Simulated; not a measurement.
# Which axis? Three views of GaAsO₄

GaAsO₄ in the trigonal space group P3₁21; a = 4.899 Å and c = 11.298 Å. The picture shows the structure after relaxing cell and atoms with LDA.

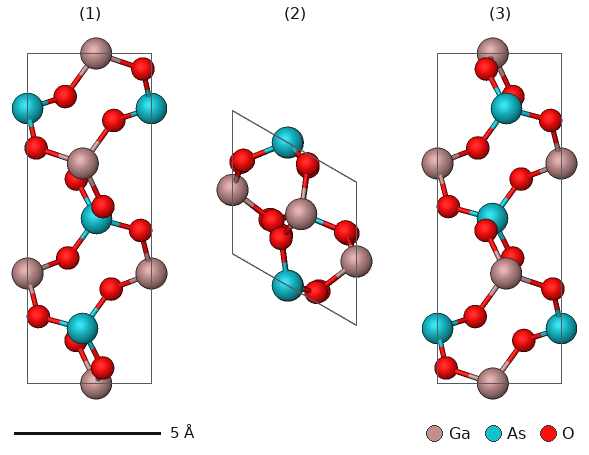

## Questions

1. Which panel looks down c?

## Answers

1. Panel (2). Down c the outline of a hexagonal cell is a rhombus with angles of 60° and 120°, 4.90 Å on a side. The other two show rectangles of 4.24 by 11.30 Å, since a and b make an angle of 120° and so one of them is seen foreshortened.

Atoms that lie behind one another merge in such a view: the 23 balls drawn show at 21 places down a, 21 places down b and 17 places down c.

The run says nothing on whether this crystal structure is the stable one.

Cost of the run (cell relaxation, LDA, GaAsO4, 18 atoms, k-mesh 6×6×3, cutoff 420 eV): 68 s of wall time on 4 threads of Arm Neoverse V2, shared host.
